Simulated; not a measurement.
## Single-point calculation of B$_{8}$ (charge −2)

System: B$_{8}$, charge −2.
Method: RKS SPW92/def2-SVP.

The geometry comes from this level: PBE-D4/def2-SVPD.

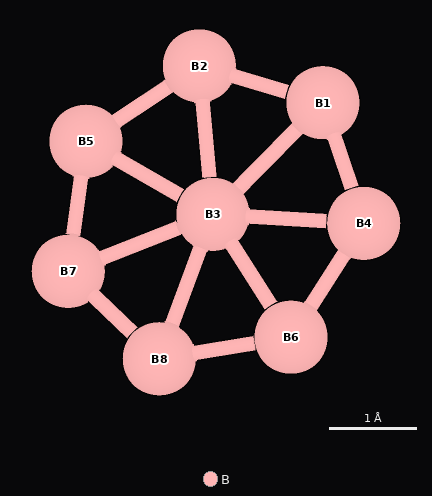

**Figure 1.** The input geometry (ball-and-stick view, seen at a tilt; atoms are numbered from 1 in the order of the input).

Input
```yaml
crystal:
  periodic: [false, false, false]
  atoms:
    - {symbol: B, position_ang: [0.169319, 1.799352, 0.006206]}
    - {symbol: B, position_ang: [-1.305458, 1.219649, 0.060997]}
    - {symbol: B, position_ang: [-0.000166, -0.000030, 0.000937]}
    - {symbol: B, position_ang: [1.511839, 1.027175, -0.060547]}
    - {symbol: B, position_ang: [-1.791073, -0.282598, 0.076647]}
    - {symbol: B, position_ang: [1.718854, -0.518230, -0.075749]}
    - {symbol: B, position_ang: [-0.932430, -1.568174, 0.029580]}
    - {symbol: B, position_ang: [0.629116, -1.677135, -0.038081]}
basis:
  gaussian: {orbitals: def2-SVP}
total_charge: -2
hamiltonian: {xc: {name: SPW92}}
scf: {omitted_lower_state_checks: [starts]}
```

Hardware: 4 threads of Arm Neoverse V1, 23 GiB of memory available, shared host.

Run as:
```bash
dft run in.yaml --threads 4 --pin off --events-out ev --progress --plain --max-ram 4787MiB
```

The program's output
```
Functional definition: SPW92
  name "SPW92"
  cite "Dirac, Proc. Camb. Phil. Soc. 26, 376 (1930) doi:10.1017/S0305004100016108"
  cite "Slater, Phys. Rev. 81, 385 (1951) doi:10.1103/PhysRev.81.385"
  cite "Perdew & Wang, Phys. Rev. B 45, 13244 (1992) doi:10.1103/PhysRevB.45.13244"
  exchange = slater_x
  correlation = pw_c
these checks for a lower state are left out or cut short: starts
1232 factors; their error is unknown
mean field evaluation 1: about -5337.0114 eV, gradient 2.9e1 eV
mean field evaluation 2: about -5334.7562 eV, gradient 3.8e1 eV
mean field evaluation 4: about -5340.4549 eV, gradient 1.1e0 eV
mean field evaluation 8: about -5340.4580 eV, gradient 1.5e-1 eV
mean field evaluation 16: about -5340.4168 eV, gradient 1.2e-4 eV
mean field -5340.41682945 eV, -196.2566986176 hartree, gradient 3.9e-5 eV, S^2 0.000000; 0 other end points of the search recorded, 0 dependent functions left out
reference -5340.41686138 eV, -196.2566997912 hartree; 21, 21 occupied and 91, 91 virtual orbitals, 1232 factors
Total energy: -5340.41686138 eV, -196.2566997912 hartree
Checks for a lower state left out: starts
```

Results in brief

```json
{"quantity": "outcome", "value": "converged"}
{"quantity": "total energy", "value": "−5340.4169 eV"}
{"quantity": "SCF solution under orbital rotations", "value": "stable"}
{"quantity": "wall time", "value": "0.6 s (CPU time 2 s)"}
{"quantity": "peak memory", "value": "0.17 GiB"}
```
